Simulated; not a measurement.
## Debugging a many-body input for MgF2 (Sellaite)

A first try at the G0W0 gap of MgF2 (Sellaite), what the program said, and an input that works.

Method: G0W0 on PBE, plane waves, PAW.

## Step 1: The structure

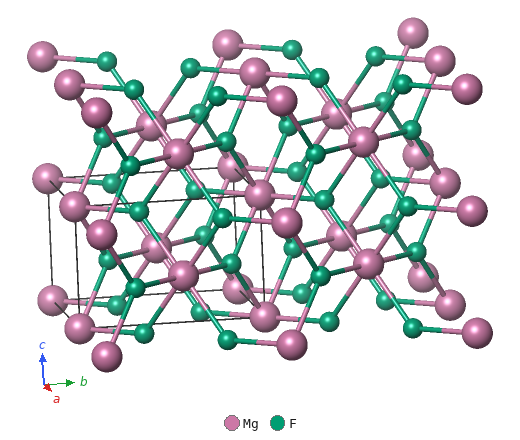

Start, viewed slightly off an axis; magnesium pink, fluorine teal. 2×2×2 cells are drawn. Some periodic images of atoms are drawn too.

The cell and positions come from the Crystallography Open Database and are kept as given unless a step says otherwise. The default PAW set here is soft_2. Its files were made with PBE.

## Step 2: First try

Input file input.yaml:

```yaml
crystal:
  lattice:
    - [4.625, 0.0, 0.0]
    - [0.0, 4.625, 0.0]
    - [0.0, 0.0, 3.052]
  atoms:
    - { symbol: Mg, position: [0.0, 0.0, 0.0] }
    - { symbol: Mg, position: [0.5, 0.5, 0.5] }
    - { symbol: F, position: [0.303, 0.303, 0.0] }
    - { symbol: F, position: [0.197, 0.803, 0.5] }
    - { symbol: F, position: [0.697, 0.697, 0.0] }
    - { symbol: F, position: [0.803, 0.197, 0.5] }
kpoints:
  mp_grid: { grid: [4, 4, 4] }
hamiltonian:
  xc: pbe
scf:
  occupations: { method: fixed }
gw:
  n_empty_bands: 68
  ecut_chi: 5
  qp_bands: [v2, c2]
  qp_kpoints: band_edges
  screening: { model: contour_deformation }
```

Started as:

```sh
> dft run input.yaml --threads 3 --pin off --max-ram 92160MiB --backend cuda --events-out ev --progress --plain --runs-dir out --devices 1 --max-vram 13GiB
```

Numbers of over 12 decimals in the logs are rounded to 6 here.

Log:

```text
GPUs: using 1 of 1 available (devices: 1).
Engine: dft, x86_64-unknown-linux-gnu
Pseudopotentials: kind: paw
Pseudopotential: Mg, paw, valence charge 10, recommended cutoff 420 eV (normal), Mg.paw
Pseudopotential: F, paw, valence charge 7, recommended cutoff 420 eV (normal), F.paw
Functional definition: PBE
  parameter kappa = 0.804
  parameter beta = 0.066725
  exchange = pbe_x(kappa = kappa, mu = beta*pi^2/3)
  correlation = pbe_c(beta = beta)
device memory: the entry about to start is reckoned to put 0.8 GiB on a device that reports 44.5 GiB free (of which the cap on the GPU budget leaves the run 13.0 GiB)
GPU FFT provider: cuFFT
GPU libraries: cuBLAS 13.8.2, cuFFT 12.4.0, cuSOLVER 12.3.4
Crystal: 6 atoms, lattice volume = 65.284 Å³
Basis set: ecut = 420 eV, 1259 PW (Γ)
Bands: 30, of which v1, the nominal top of the filled ones, is band 24 counted from 1 (23 counted from 0)
Symmetry: 16 space group operations
Space group: P42/mnm (ITA 136), of the structure as read, at distance tolerance 4.0e-5 Å
k-points: 18 of 64
Non-local potential: Mg, projectors of the file, l = 0: 3, l = 1: 2, l = 2: 1
Non-local potential: F, projectors of the file, l = 0: 2, l = 1: 2, l = 2: 1
PAW form: soft (Blöchl's): semilocal exchange-correlation on the pseudo side does not see the compensation charge
PAW one-centre angular grid: Mg, 110 points (default); XC on 64 Gauss nodes
PAW one-centre angular grid: F, 110 points (default); XC on 64 Gauss nodes
Initial density: superposition of atomic densities (neutral atoms: chi_scale 0, normalization atom), corrected by the library's trained network
Initial wavefunctions: pseudopotential atomic-orbital guess
GPU buffer pool allocated for 24576 grid points (all kernels)
GPU transforms: local potential and band sums: pruned to the plane-wave sphere, on 32×32×24
Functional: x = pbe(κ = 0.804, μ = 0.219515), c = pbe(β = 0.066725)
SCF iter   1: F=—  HF=-7091.069299 eV  |F-HF|=—  |Δ(HF+E_count)|=         —  Δρ=6.96e-4  dr2=1.91e-4  ethr=1.77e-3  ⟨swp⟩=4.0  Hψ=2098  notcnv=0  defer=62
preconditioner: auto → Resta (q_TF=auto, 2.592 Å⁻¹)  ε∞=2.7  [insulator: Δε(μ)=7.128 eV  Ē_g=19.744 eV  n_scr=18 (ndim 8)  ℏωp=26.0 eV  f_vac=0.092  ε∞_Penn≈2.7]
SCF iter   2: F=—  HF=-7091.069265 eV  |F-HF|=—  |Δ(HF+E_count)|=   3.36e-5  Δρ=3.91e-4  dr2=7.61e-5  ethr=3.97e-7  ⟨swp⟩=2.1  Hψ=1155  notcnv=0  defer=70
SCF iter   3: F=—  HF=-7091.069437 eV  |F-HF|=—  |Δ(HF+E_count)|=   1.72e-4  Δρ=1.60e-4  dr2=1.36e-5  ethr=1.59e-7  ⟨swp⟩=2.0  Hψ=974  notcnv=0  defer=70
SCF iter   4: F=—  HF=-7091.069436 eV  |F-HF|=—  |Δ(HF+E_count)|=   1.80e-6  Δρ=4.80e-5  dr2=9.21e-7  ethr=2.83e-8  ⟨swp⟩=2.1  Hψ=886  notcnv=0  defer=70
SCF iter   5: F=—  HF=-7091.069436 eV  |F-HF|=—  |Δ(HF+E_count)|=   6.42e-7  Δρ=2.81e-5  dr2=2.92e-7  ethr=1.92e-9  ⟨swp⟩=2.0  Hψ=915  notcnv=0  defer=70
SCF iter   6: F=-7091.069436 eV  HF=-7091.069436 eV  |F-HF|=2.08e-9  |Δ(HF+E_count)|=   2.75e-7  Δρ=5.65e-6  dr2=8.94e-9  ethr=2.08e-10  ⟨swp⟩=7.9  Hψ=2020  notcnv=0
SCF 1 converged in 6 iterations: F = -7091.069436 eV  dr2 = 8.94e-9
[...]
device memory: the entry about to start is reckoned to put 0.8 GiB on a device that reports 42.1 GiB free (of which the cap on the GPU budget leaves the run 13.0 GiB)
NSCF: frozen V_eff on 18 k-points, pencils in batches of 32, up to order 120
[...]
device memory: the entry about to start is reckoned to put 2.0 GiB on a device that reports 42.1 GiB free (of which the cap on the GPU budget leaves the run 13.0 GiB)
NSCF: frozen V_eff on 18 k-points
G₀W₀ screening: q 1/18
[... further progress lines ...]
SCF converged after 6 iterations
Free energy (F): -7091.069436 eV
Harris-Foulkes:  -7091.069436 eV  (|F-HF|=2.08e-9)
Internal energy: -7091.069436 eV  (E = F + TS)
E sigma→0 (E₀):  -7091.069436 eV
Fermi energy:    2.439706 eV
--- Per-component energies (eV) ---
  E_band       = -818.070765
[...]
bands read: the sum over 92 bands ends inside a degenerate multiplet in 1 slot, whose members it reads at an even weight; the widest, k=1: bands 92 to 93 (counted from 1) at 1/2 each
  gw.qp_kpoints: band_edges: 11 of 18 stored k-points solved, in 1 pass; an edge of the gap read off the rows below is read off those points alone
    valence top: of the k-points left out ik 12 came nearest to being solved in a further pass, in band 23 (counted from 1, as in the quasiparticle table): it holds the edge there only if its correction is more favourable than any solved in that band by at least 0.433 eV; those differ by 0.142 eV
    conduction bottom: of the k-points left out ik 12 came nearest to being solved in a further pass, in band 25 (counted from 1, as in the quasiparticle table): it holds the edge there only if its correction is more favourable than any solved in that band by at least 2.894 eV; those differ by 0.915 eV
  `?` marks the rows in doubt; gw_qp.tsv's column doubts and the gw_qp event give each row's grounds
    ik  band        ε_KS         Σx   Σc(E_QP)       V_xc       Z   E_QP_lin       E_QP  E_QP is
     0    23      2.1203   -32.2740     2.8353   -24.3674  0.9147    -3.1094    -2.9509  root ?
     0    24      2.4397   -32.4748     2.9006   -24.4210  0.9140    -2.8823    -2.7134  root ?
     0    25      9.5743    -7.4827    -2.2291   -12.1033  0.9223    11.9878    11.9658  root
     0    26     14.7312    -5.6978    -2.4668   -10.8391  0.9177    17.4396    17.4057  root
     1    23      1.9215   -31.9690     2.8831   -23.9741  0.9138    -3.3570    -3.1904  root ?
     1    24      2.1366   -31.9509     2.9380   -23.8390  0.9130    -3.2132    -3.0373  root ?
     1    25     11.2089    -8.8139    -2.3272   -13.5799  0.9195    13.6729    13.6477  root
     1    26     15.9636    -6.5281    -2.5552   -11.8825  0.9149    18.8036    18.7628  root
     2    23      1.5896   -31.3355     2.9823   -23.1396  0.9118    -3.8104    -3.6240  root ?
     2    24      1.5896   -31.3355     2.9823   -23.1396  0.9118    -3.8104    -3.6240  root ?
     2    25     14.3105    -8.8818    -2.5536   -14.1809  0.9141    17.0955    17.0561  root
     2    26     14.3105    -8.8818    -2.5536   -14.1809  0.9141    17.0955    17.0561  root
     3    23      2.0780   -32.1740     2.8558   -24.2275  0.9143    -3.1748    -3.0127  root ?
     3    24      2.2939   -32.2208     2.9109   -24.1569  0.9136    -3.0301    -2.8591  root ?
     3    25     10.3159    -8.2670    -2.2671   -12.9171  0.9210    12.7217    12.6989  root
     3    26     13.7436    -7.6676    -2.4857   -12.8073  0.9163    16.4320    16.3976  root
     4    23      1.8891   -31.8499     2.9054   -23.8090  0.9133    -3.4173    -3.2464  root ?
     4    24      2.1161   -31.9986     2.9322   -23.8952  0.9131    -3.2301    -3.0551  root ?
     4    25     11.7471    -8.9129    -2.3703   -13.7706  0.9185    14.2617    14.2345  root
     4    26     14.8610    -8.2608    -2.5699   -13.5919  0.9138    17.6628    17.6222  root
     6    23      2.0626   -31.9602     2.9063   -23.9142  0.9134    -3.2480    -3.0770  root ?
     6    24      2.0626   -31.9602     2.9063   -23.9142  0.9134    -3.2480    -3.0770  root ?
     6    25     11.9784    -8.7481    -2.3908   -13.6418  0.9181    14.5095    14.4813  root
     6    26     11.9784    -8.7481    -2.3908   -13.6418  0.9181    14.5095    14.4813  root
     7    23      1.9662   -31.8331     2.9363   -23.7241  0.9129    -3.3830    -3.2065  root ?
     7    24      1.9662   -31.8331     2.9363   -23.7241  0.9129    -3.3830    -3.2065  root ?
     7    25     13.1438    -8.9517    -2.4762   -14.0520  0.9160    15.8012    15.7678  root
     7    26     13.1438    -8.9517    -2.4762   -14.0520  0.9160    15.8012    15.7678  root
[...]
10    24      2.0972   -32.0392     2.9246   -23.9514  0.9133    -3.2395    -3.0659  root ?
[...]
10    26     15.1320    -7.7717    -2.5702   -12.9102  0.9132    17.7356    17.7004  root
    13    23      1.9511   -31.8832     2.9271   -23.7960  0.9131    -3.3833    -3.2090  root ?
    13    24      1.9511   -31.8832     2.9271   -23.7960  0.9131    -3.3833    -3.2090  root ?
    13    25     13.5258    -8.7910    -2.5004   -13.9617  0.9156    16.2314    16.1961  root
    13    26     13.5258    -8.7910    -2.5004   -13.9617  0.9156    16.2314    16.1961  root
    17    23      1.9619   -31.9700     2.9068   -23.9432  0.9135    -3.3267    -3.1581  root ?
    17    24      1.9619   -31.9700     2.9068   -23.9432  0.9135    -3.3267    -3.1581  root ?
    17    25     15.7852    -7.2283    -2.5339   -13.0602  0.9180    19.1376    19.0831  root
    17    26     15.7852    -7.2283    -2.5339   -13.0602  0.9180    19.1376    19.0831  root
```

It took 15 s on 1 × NVIDIA H100 80GB HBM3 (shared by 6 runs) with 3 threads of AMD EPYC 7R13 (Zen 3), shared host; peak memory 1 GiB; 26 s of CPU time.

Q: What is the fault?

The run ended normally, though the input holds a fault or crude settings.

The fault: screening cutoff of a few eV. Such a cutoff keeps only a few plane waves in the dielectric matrix, so local fields and the Coulomb hole are lost.

It printed a gap of 14.68 eV, which is an artefact of the settings.

## Step 3: A better input

G0W0 replaces the xc potential by the self-energy, built once from these orbitals. Only a window of levels is corrected, while the sums run over the empty bands that the input names.

Edit input.yaml of step 2 so:

```diff
@@ -13,3 +13,3 @@
 kpoints:
-  mp_grid: { grid: [4, 4, 4] }
+  mp_grid: { grid: [4, 4, 6] }
 hamiltonian:
@@ -20,3 +20,3 @@
   n_empty_bands: 68
-  ecut_chi: 5
+  ecut_chi: 60
   qp_bands: [v2, c2]
```

Log:

```text
GPUs: using 1 of 1 available (devices: 1).
[...]
GPU FFT provider: cuFFT
GPU libraries: cuBLAS 13.8.2, cuFFT 12.4.0, cuSOLVER 12.3.4
Crystal: 6 atoms, lattice volume = 65.284 Å³
Basis set: ecut = 420 eV, 1259 PW (Γ)
Bands: 30, of which v1, the nominal top of the filled ones, is band 24 counted from 1 (23 counted from 0)
[... 1 set-up line as in the run before ...]
[...]
k-points: 24 of 96
[...]
GPU buffer pool allocated for 24576 grid points (all kernels)
[...]
SCF iter   1: F=—  HF=-7091.069828 eV  |F-HF|=—  |Δ(HF+E_count)|=         —  Δρ=6.77e-4  dr2=1.87e-4  ethr=1.77e-3  ⟨swp⟩=4.0  Hψ=2965  notcnv=0  defer=83
[...]
SCF iter   6: F=-7091.070335 eV  HF=-7091.070335 eV  |F-HF|=1.42e-9  |Δ(HF+E_count)|=   1.90e-7  Δρ=2.62e-6  dr2=2.54e-9  ethr=1.03e-10  ⟨swp⟩=6.0  Hψ=2846  notcnv=0
SCF 1 converged in 6 iterations: F = -7091.070335 eV  dr2 = 2.54e-9
[...]
0    23      2.1202   -32.2763     5.2477   -24.3674  0.8289    -0.6000    -0.5410  root
     0    24      2.4395   -32.4744     5.3411   -24.4210  0.8276    -0.3351    -0.2727  root
     0    25      9.5742    -7.4917    -3.0419   -12.1034  0.8972    11.1540    11.1440  root
     0    26     14.7310    -5.7051    -3.3157   -10.8392  0.8907    16.5666    16.5495  root
     1    23      2.0289   -32.1382     5.2583   -24.1901  0.8284    -0.7219    -0.6608  root
     1    24      2.3048   -32.2454     5.3379   -24.1658  0.8272    -0.5015    -0.4369  root
     1    25     10.3702    -8.3238    -2.9638   -12.9784  0.8932    12.0729    12.0609  root
     1    26     15.3341    -6.1629    -3.3179   -11.4038  0.8871    17.2774    17.2571  root
[...]
23    23      1.9617   -31.9679     5.2734   -23.9432  0.8278    -0.8547    -0.7896  root
    23    24      1.9617   -31.9679     5.2734   -23.9432  0.8278    -0.8547    -0.7896  root
    23    25     15.7851    -7.2288    -3.5292   -13.0602  0.8883    18.1164    18.0873  root
    23    26     15.7851    -7.2288    -3.5292   -13.0602  0.8883    18.1164    18.0873  root
[key lines of the parts left out:]
SCF converged after 6 iterations
Free energy (F): -7091.070335 eV
Fermi energy:    2.439549 eV
```

The job ended after 8.5 s (1 × NVIDIA H100 80GB HBM3 (shared by 6 runs) with 3 threads; peak memory 1.1 GiB; 9.5 s of CPU time).

This step gave:

| Property | Result |
| --- | --- |
| bands summed | 92 |
| RPA ε∞ on this mesh (eigenvalues) | 1.930, 1.930, 1.960 |
| plane waves in the screening matrix | 67 |
| q-points in the mesh | 96 |
| G0W0 gap on the mesh | 11.42 eV |
| k of the valence top | 0, 0, 0 |
| k of the conduction bottom | 0, 0, 0 |
| starting gap on the mesh | 7.135 eV |
| Z at the valence top | 0.8276 |
| Z at the conduction bottom | 0.8972 |
| least direct G0W0 gap on the computed points | 11.42 eV |

The gap on the mesh goes from 7.13 eV to 11.42 eV, a correction of +4.28 eV. Between the two edge states, bare exchange in place of the xc potential would open the gap by 12.67 eV, and correlation takes back 8.38 eV.

## Step 4: What came out

```yaml
first_try: converged after 15 s
better_run: G0W0 gap on the mesh 11.42 eV (4×4×6 mesh, 68 empty bands, screening to 60 eV)
```

**Reading.** The second run differs in: mesh and screening cutoff (eV). Bands and cutoff are finite, so the gap is not at the basis limit. The miss can reach some tenths of an eV and take either sign; the mesh is an error of its own.

[Paths, hosts, dates, memory and timing lines, banners, echoed tables and standing remarks are left out of the program output.]

[Logs are printed without paths, hosts, clocks, repeated set-up lines and the standing remarks that a program may print on its own settings, such as how far it seeks lower states.]

[Runs of the session that timed out or met a known fault of the program may be left out.]

[Cells called generated may have been cut or substituted from an entry of the Crystallography Open Database or the Materials Project.]

[Hosts, paths, dates, database ids (printed as entryN), source tags and the programs' standing remarks are cut or masked in the printed files.]
